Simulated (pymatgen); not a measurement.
# BaB₂O₄ seen with X-rays and with neutrons

BaB₂O₄ in the trigonal space group R3̄c; a = 7.235 Å and c = 39.192 Å. Both patterns were computed from this one structure by kinematic theory, for Mo Kα radiation (0.7107 Å) and neutrons of 1.622 Å (nuclear scattering alone). The axis Q = 4π sin θ/λ doesn’t depend on the wavelength, so lines of the same planes stand at the same place.

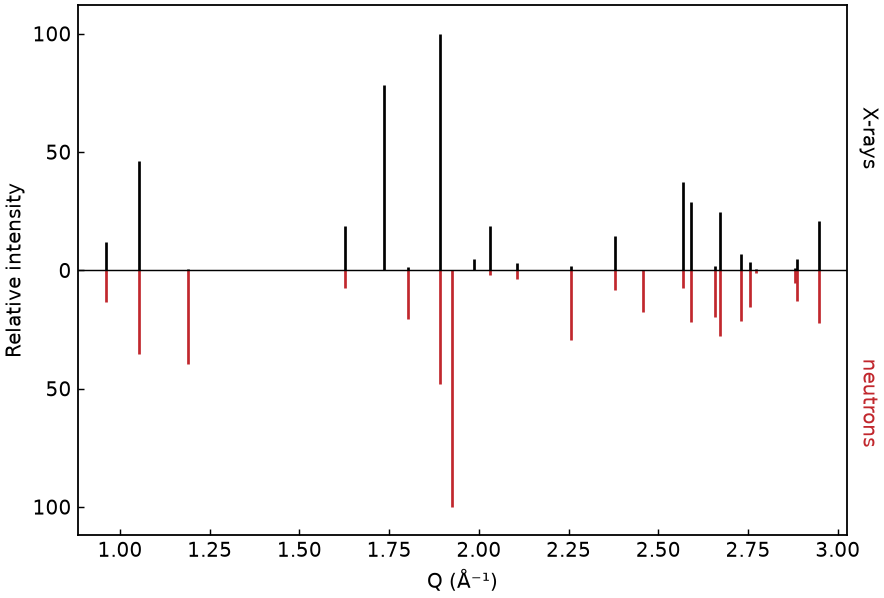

In the range that both cover, (1 0 10) (d = 3.323 Å) is the strongest line with X-rays and (0 0 12) (d = 3.266 Å) with neutrons. (104) goes from 1 % with X-rays to 40 % with neutrons. (1 0 10) goes from 100 % with X-rays to 48 % with neutrons. X-rays scatter from electrons, so Ba with 56 of them outweighs B with 5, and the atoms' scattering falls off towards high Q. Neutrons scatter from nuclei, without such a fall-off, and with scattering lengths that have nothing to do with the number of electrons: 5.1 fm for Ba, 5.8 fm for O and 5.3 fm for B. The X-ray pattern was computed with B factors of 0.6 to 1.3 Å², the neutron pattern with the atoms at rest. Both patterns are scaled to their strongest line in the range shown; lines under about 0.5 % are missing.

What the underlying runs cost (pymatgen, BaB2O4), all on 1 thread of Arm Neoverse V2, shared host:

| run | wall time |
| --- | --- |
| X-ray powder pattern | 1.2 s |
| neutron powder pattern | 1.2 s |
